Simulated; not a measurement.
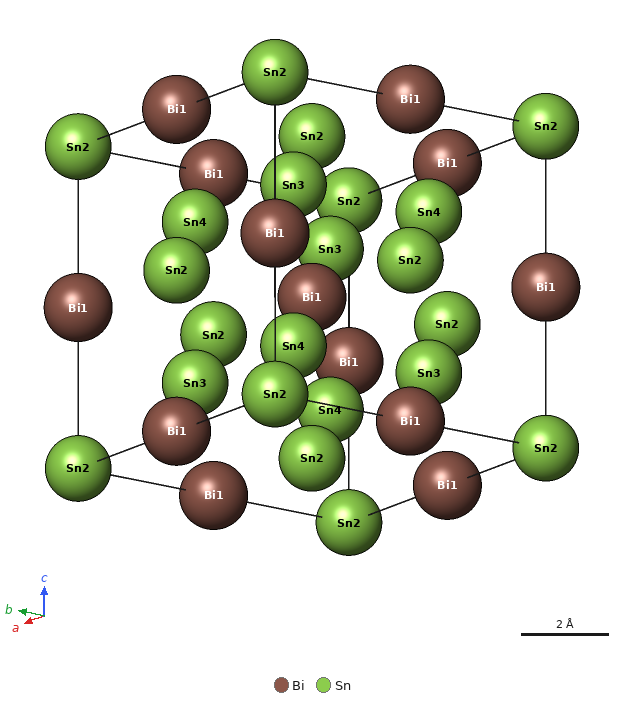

*The structure as given in the input (spheres-only view of the cell 4 times as large as that of the calculation, set on its symmetry axes, seen at an oblique angle; atoms are numbered from 1 in the order of the input). An atom can appear more than once, as a periodic image.*

Single-point calculation, with input and output: Sn3Bi

System: Sn3Bi (Fm-3m, 4 atoms in the cell).
Method: DFT, PBEsol, plane waves, PAW, no spin polarisation.

The structure derives from a Materials Project entry. Figures and captions count atoms from 1; the log counts them from 0 in places.

Input file:
```yaml
crystal:
  lattice:
    - [0.0, 3.8490164463, 3.8490164463]
    - [3.8490164463, 0.0, 3.8490164463]
    - [3.8490164463, 3.8490164463, 0.0]
  atoms:
    - { symbol: Bi, position: [0.5, 0.5, 0.5] }
    - { symbol: Sn, position: [0.0, 0.0, 0.0] }
    - { symbol: Sn, position: [0.25, 0.25, 0.25] }
    - { symbol: Sn, position: [0.75, 0.75, 0.75] }
basis:
  ecutwfc: 420
  ecutrho_ratio: 4
kpoints:
  mp_grid: { grid: [8, 8, 8] }
hamiltonian:
  xc: pbesol
scf:
  occupations: { method: methfessel_paxton, width: 0.15 }
  n_extra_bands: 4
  lower_state_search: "off"
output:
  forces: true
  stress: true
  write_density: true
  write_potential: true
  elf: true
  volumetric_format: npy
```

Machine: 4 threads of Arm Neoverse V1, 24 GiB of memory available, shared host.

Launch command:
```bash
dft run input.yaml --threads 4 --pin off --max-ram 9216MiB --backend cpu --events-out ev --progress --plain --runs-dir out
```

What the program printed:
```
scf.n_extra_bands = 4 over 29 filled bands (N_el = 57.0): the run solves 33 bands
Engine: dft, aarch64-unknown-linux-gnu
Pseudopotentials: kind: paw
Pseudopotential: Bi, paw, valence charge 15, recommended cutoff 420 eV (normal), Bi.paw
Pseudopotential: Sn, paw, valence charge 14, recommended cutoff 420 eV (normal), Sn.paw
Functional definition: PBEsol
  exchange = pbesol_x
  correlation = pbesol_c
Crystal: 4 atoms, lattice volume = 114.046 Å³
Basis set: ecut = 420 eV, 2229 PW (Γ), exchange–correlation on 80×80×80 points (8 copies of the dense FFT grid, shifted against one another)
Bands: 33, of which v1, the nominal top of the filled ones, is band 29 counted from 1 (28 counted from 0)
Symmetry: 48 space group operations
Space group: Fm-3m (ITA 225), of the structure as read, at distance tolerance 4.8e-5 Å
k-points: 29 of 512
Non-local potential: Bi, projectors of the file, l = 0: 2, l = 1: 2, l = 2: 2, l = 3: 2
Non-local potential: Sn, projectors of the file, l = 0: 2, l = 1: 2, l = 2: 2, l = 3: 2
PAW form: soft (Blöchl's): semilocal exchange-correlation on the pseudo side does not see the compensation charge
PAW frozen core: Bi, regenerated for the run's functional, and the local potential with it (the file was generated under x = pbe(κ = 0.804, μ = 0.2195149727645171), c = pbe(β = 0.06672455060314922))
PAW frozen core: Sn, regenerated for the run's functional, and the local potential with it (the file was generated under x = pbe(κ = 0.804, μ = 0.2195149727645171), c = pbe(β = 0.06672455060314922))
PAW one-centre angular grid: Bi, 590 points (default); XC on 64 Gauss nodes
PAW one-centre angular grid: Sn, 590 points (default); XC on 64 Gauss nodes
Initial density: superposition of atomic densities (neutral atoms: chi_scale 0, normalization atom), corrected by the library's trained network
Initial wavefunctions: pseudopotential atomic-orbital guess
Functional: x = pbesol(κ = 0.804, μ = 0.12345679012345678), c = pbesol(β = 0.046)
SCF iter   1: F=—  HF=-30091.138464 eV  |F-HF|=—  |Δ(HF+E_count)|=         —  Δρ=2.41e-3  dr2=4.43e-3  ethr=1.77e-3  ⟨swp⟩=6.4  Hψ=4349  notcnv=0
preconditioner: auto → Kerker (q_TF=auto, 2.430 Å⁻¹)  [metal: Δε(μ)=0.028 eV  Ē_g=18.517 eV  σ=0.150 eV  W_gap=0.15  n_scr=26 (ndim 8)  ℏωp=26.3 eV  f_vac=0.000  D(μ)=2.41/eV (n_scr^D=14)]
SCF iter   2: F=—  HF=-30091.136102 eV  |F-HF|=—  |Δ(HF+E_count)|=   2.36e-3  S|Δr|=    0.00e0  Δρ=1.03e-3  dr2=9.40e-4  ethr=7.77e-6  ⟨swp⟩=2.1  Hψ=1873  notcnv=0
SCF iter   3: F=—  HF=-30091.135800 eV  |F-HF|=—  |Δ(HF+E_count)|=   3.02e-4  S|Δr|=    0.00e0  Δρ=2.15e-4  dr2=6.06e-5  ethr=1.65e-6  ⟨swp⟩=2.2  Hψ=1703  notcnv=0
SCF iter   4: F=—  HF=-30091.135799 eV  |F-HF|=—  |Δ(HF+E_count)|=   5.02e-7  S|Δr|=    0.00e0  Δρ=5.25e-5  dr2=4.26e-6  ethr=1.06e-7  ⟨swp⟩=2.1  Hψ=1170  notcnv=0
SCF iter   5: F=—  HF=-30091.135799 eV  |F-HF|=—  |Δ(HF+E_count)|=   7.96e-7  S|Δr|=    0.00e0  Δρ=1.79e-5  dr2=3.53e-7  ethr=7.47e-9  ⟨swp⟩=2.0  Hψ=1773  notcnv=0
SCF iter   6: F=-30091.135799 eV  HF=-30091.135799 eV  |F-HF|=2.39e-9  |Δ(HF+E_count)|=   3.45e-8  S|Δr|=    0.00e0  Δρ=2.39e-6  dr2=7.39e-9  ethr=1.75e-10  ⟨swp⟩=11.4  Hψ=7266  notcnv=0
SCF 1 converged in 6 iterations: F = -30091.135799 eV  dr2 = 7.39e-9
  greatest PAW one-centre occupation: 0.992 electrons in one spin orbital (limit 2), on the Sn atom at site 1 (counted from 0), in its partial waves of l = 2
SCF converged after 6 iterations
Stability not checked: this state was not tested for a lower state beside it, because cold or Methfessel-Paxton smearing, or corrected tetrahedra, fill the levels in a way that the test cannot read (fill_not_monotonic; see scf.lower_state_search)
Free energy (F): -30091.135799 eV
Harris-Foulkes:  -30091.135799 eV  (|F-HF|=2.39e-9)
Internal energy: -30091.136499 eV  (E = F + TS)
E sigma→0 (E₀):  -30091.135974 eV
Entropy (-TS):   0.000700 eV (0.175 meV/atom)
Fermi energy:    10.675842 eV
--- Per-component energies (eV) ---
  E_band       = -339.982145
  E_kinetic    = 860.353768
  E_local      = -3911.324263  (includes V_loc(G=0)·N_el)
  E_nonlocal   = 469.114754
  E_hartree    = 2010.047564
  E_xc         = -1288.882021
  E_vxc        = -435.445901  (∫ρ·V_xc dr)
  E_paw        = -22699.484476  (= ΣΔE_a)
  E_vpaw       = -1342.778027  (= ΣTr[D̂ρ^β])
  E_aug_tail   = -0.000474  (compensation charges beyond the density's cutoff)
  E_ewald      = -5531.905623
  E_core_change = 0.944272  (= ΣΔE_core)
  E_smearing   = 0.000700  (= −TS)
  E_closure    = 0.000000  (closes the sum)
  Σ components = -30091.135799   (vs F -30091.135799, Δ=0.00e0)
--- Forces (eV/Å), atoms counted from 1 ---
  atom   1  Bi     0.00000000    -0.00000000    -0.00000000
  atom   2  Sn    -0.00000000    -0.00000000    -0.00000000
  atom   3  Sn    -0.00000000    -0.00000000     0.00000000
  atom   4  Sn     0.00000000     0.00000000     0.00000000
  max |Σ_I F_I| component: 1.45e-18 eV/Å
--- Stress (GPa, compression-positive) ---
       -2.387562       0.000000       0.000000
        0.000000      -2.387562       0.000000
       -0.000000       0.000000      -2.387562
  P = ⅓ Tr σ = -2.3876 GPa (-23.876 kbar)
--- Band table (eV; the first three rows and the last of 29) ---
  k-point 0: bands = ["-12.0707", "-12.0707", "-12.0707", "-12.0575", "-12.0575", "-10.6965", "-10.6965", "-10.6965", "-10.6936", "-10.6936", "-10.6550", "-10.6550", "-10.6550", "-10.5976", "-10.5976", "-10.5967", "-10.5967", "-10.5691", "-10.5691", "-10.5691", "-1.4348", "3.1085", "5.4584", "7.3575", "8.7355", "8.7355", "8.7355", "9.3317", "9.3317", "9.3317", "10.0521", "10.0521", "10.0521"]
  k-point 1: bands = ["-12.0708", "-12.0708", "-12.0706", "-12.0572", "-12.0572", "-10.7006", "-10.7003", "-10.7003", "-10.6905", "-10.6905", "-10.6510", "-10.6510", "-10.6447", "-10.6004", "-10.6004", "-10.5978", "-10.5978", "-10.5759", "-10.5684", "-10.5684", "-1.3400", "2.9857", "5.2304", "6.9117", "8.1619", "8.4045", "8.4045", "9.6221", "9.6221", "10.0779", "10.0779", "10.4952", "11.0195"]
  k-point 2: bands = ["-12.0710", "-12.0710", "-12.0704", "-12.0565", "-12.0565", "-10.7079", "-10.7079", "-10.7013", "-10.6815", "-10.6815", "-10.6433", "-10.6433", "-10.6333", "-10.6086", "-10.6086", "-10.6001", "-10.6001", "-10.5880", "-10.5666", "-10.5666", "-1.0734", "2.6183", "4.6695", "6.1896", "8.0916", "8.0916", "8.4647", "9.2018", "9.2018", "10.9832", "10.9832", "12.0981", "12.9947"]
  k-point 28: bands = ["-12.0713", "-12.0706", "-12.0706", "-12.0560", "-12.0548", "-10.7190", "-10.7038", "-10.7038", "-10.6732", "-10.6586", "-10.6440", "-10.6440", "-10.6247", "-10.6226", "-10.6127", "-10.6127", "-10.6112", "-10.5768", "-10.5768", "-10.5541", "-0.2115", "3.0400", "3.0400", "3.1172", "8.2857", "8.3869", "8.6943", "8.6943", "12.8893", "12.8893", "13.4611", "13.4999", "14.4405"]
```

File rho_z.tsv:
```
# z_ang	rho[e/angstrom^3]
# format = dft-planar-average/11
# lattice	0.000000000	3.849016446	3.849016446
# lattice	3.849016446	0.000000000	3.849016446
# lattice	3.849016446	3.849016446	0.000000000
# sites	4
# site	83	3.849016446	3.849016446	3.849016446
# site	50	0.000000000	0.000000000	0.000000000
# site	50	1.924508223	1.924508223	1.924508223
# site	50	5.773524669	5.773524669	5.773524669
0.000000	5.986504e-1
0.136083	5.775767e-1
0.272167	5.234263e-1
0.408250	4.584324e-1
0.544333	4.074952e-1
0.680416	3.887638e-1
0.816500	4.085966e-1
0.952583	4.607401e-1
1.088666	5.273091e-1
1.224750	5.835416e-1
1.360833	6.077073e-1
1.496916	5.907091e-1
1.632999	5.417433e-1
1.769083	4.854652e-1
1.905166	4.467709e-1
2.041249	4.364144e-1
2.177333	4.509976e-1
2.313416	4.801607e-1
2.449499	5.120002e-1
2.585582	5.361881e-1
2.721666	5.452408e-1
2.857749	5.361881e-1
2.993832	5.120002e-1
3.129915	4.801607e-1
3.265999	4.509976e-1
3.402082	4.364144e-1
3.538165	4.467709e-1
3.674249	4.854652e-1
3.810332	5.417433e-1
3.946415	5.907091e-1
4.082498	6.077073e-1
4.218582	5.835416e-1
4.354665	5.273091e-1
4.490748	4.607401e-1
4.626832	4.085966e-1
4.762915	3.887638e-1
4.898998	4.074952e-1
5.035081	4.584324e-1
5.171165	5.234263e-1
5.307248	5.775767e-1
```

File v_z.tsv:
```
# z_ang	v_es[eV]	v_tot[eV]
# format = dft-planar-average/11
# xc	pbesol
# density_cutoff_ev	1680
# datasets	Bi=:simpson_from_first_knot:soft:shift=-1419528	Sn=:simpson_from_first_knot:soft:shift=-491537
# lattice	0.000000000	3.849016446	3.849016446
# lattice	3.849016446	0.000000000	3.849016446
# lattice	3.849016446	3.849016446	0.000000000
# sites	4
# site	83	3.849016446	3.849016446	3.849016446
# site	50	0.000000000	0.000000000	0.000000000
# site	50	1.924508223	1.924508223	1.924508223
# site	50	5.773524669	5.773524669	5.773524669
0.000000	9.876310e0	-7.311910e-1
0.136083	9.658122e0	-9.184985e-1
0.272167	9.101852e0	-1.396943e0
0.408250	8.430202e0	-1.981750e0
0.544333	7.893880e0	-2.459019e0
0.680416	7.683923e0	-2.652964e0
0.816500	7.869191e0	-2.498615e0
0.952583	8.378276e0	-2.069261e0
1.088666	9.017640e0	-1.543075e0
1.224750	9.532961e0	-1.136797e0
1.360833	9.708149e0	-1.029374e0
1.496916	9.457367e0	-1.292247e0
1.632999	8.817249e0	-1.897924e0
1.769083	7.848877e0	-2.802394e0
1.905166	6.654542e0	-3.913790e0
2.041249	5.422589e0	-5.048453e0
2.177333	4.363426e0	-6.008301e0
2.313416	3.619572e0	-6.674435e0
2.449499	3.208954e0	-7.045291e0
2.585582	3.048105e0	-7.196791e0
2.721666	3.016061e0	-7.229182e0
2.857749	3.048105e0	-7.196791e0
2.993832	3.208954e0	-7.045291e0
3.129915	3.619572e0	-6.674435e0
3.265999	4.363426e0	-6.008301e0
3.402082	5.422589e0	-5.048453e0
3.538165	6.654542e0	-3.913790e0
3.674249	7.848877e0	-2.802394e0
3.810332	8.817249e0	-1.897924e0
3.946415	9.457367e0	-1.292247e0
4.082498	9.708149e0	-1.029374e0
4.218582	9.532961e0	-1.136797e0
4.354665	9.017640e0	-1.543075e0
4.490748	8.378276e0	-2.069261e0
4.626832	7.869191e0	-2.498615e0
4.762915	7.683923e0	-2.652964e0
4.898998	7.893880e0	-2.459019e0
5.035081	8.430202e0	-1.981750e0
5.171165	9.101852e0	-1.396943e0
5.307248	9.658122e0	-9.184985e-1
```

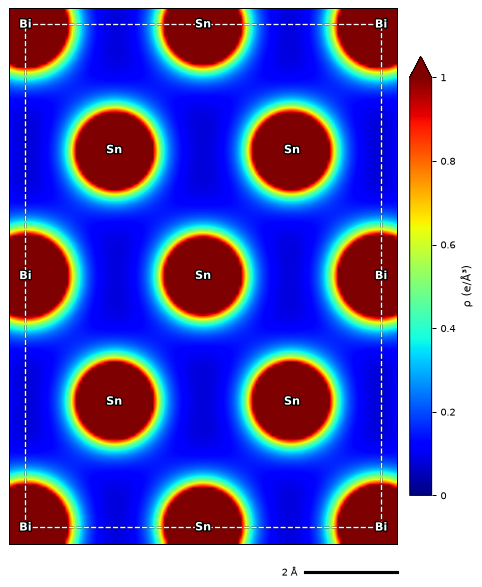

*Valence charge density (pseudo) on the (011) plane of the conventional cell.*

Atoms in the plane: Bi and Sn. Sn–Bi (3.33 Å): ρ at the midpoint is about 0.16 e/Å³. Sn–Sn (3.33 Å): the density is about 0.15 e/Å³ at the midpoint. Away from the nuclei the density in this plane falls to 0.08 e/Å³ at its lowest. Core electrons are frozen (PAW), so the fields are smoothed inside the atomic spheres.

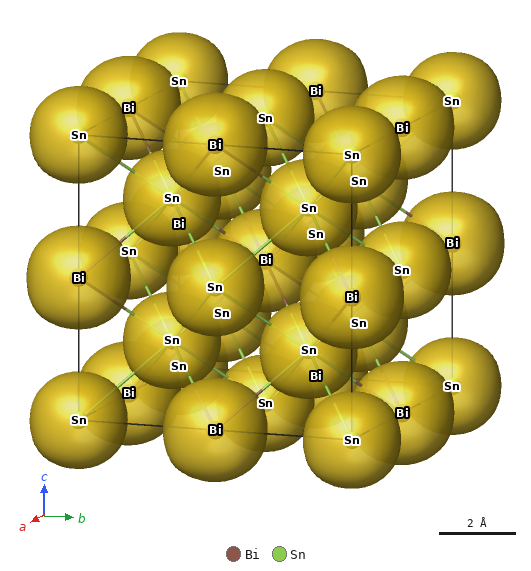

*Isosurface of the valence charge density (pseudo) at 0.2 e/Å³ (yellow), seen slightly off an axis. Sticks mark near contacts. The outline is the cell set on symmetry axes.*

At this value the density breaks into separate islands; it holds about 85 % of the electrons treated as valence (semicore included). It is pinched off along the Sn–Bi (3.33 Å) and Sn–Sn (3.33 Å) contacts. On the grid the lowest density along these lines, outside the cores, is 0.16 e/Å³ (Sn–Bi, 3.33 Å) and 0.15 e/Å³ (Sn–Sn, 3.33 Å).

Results in brief:

| quantity | value |
| --- | --- |
| outcome | converged |
| space group (tolerance 0.01 Å) | Fm-3m (225) |
| electrons treated | 57 |
| free energy | −30091.1358 eV |
| Fermi energy | 10.676 eV |
| pressure | −2.39 GPa |
| largest force (length of the vector) | under 0.001 eV/Å |
| wall time | 2.6 s (CPU time 9.3 s) |
| peak memory | 0.48 GiB |

Settings chosen away from the usual ones: scf.n_extra_bands = 4, scf.lower_state_search = "off", scf.occupations.method = "methfessel_paxton", scf.occupations.width = 0.15. Spin–orbit coupling is left out, which matters for Bi.
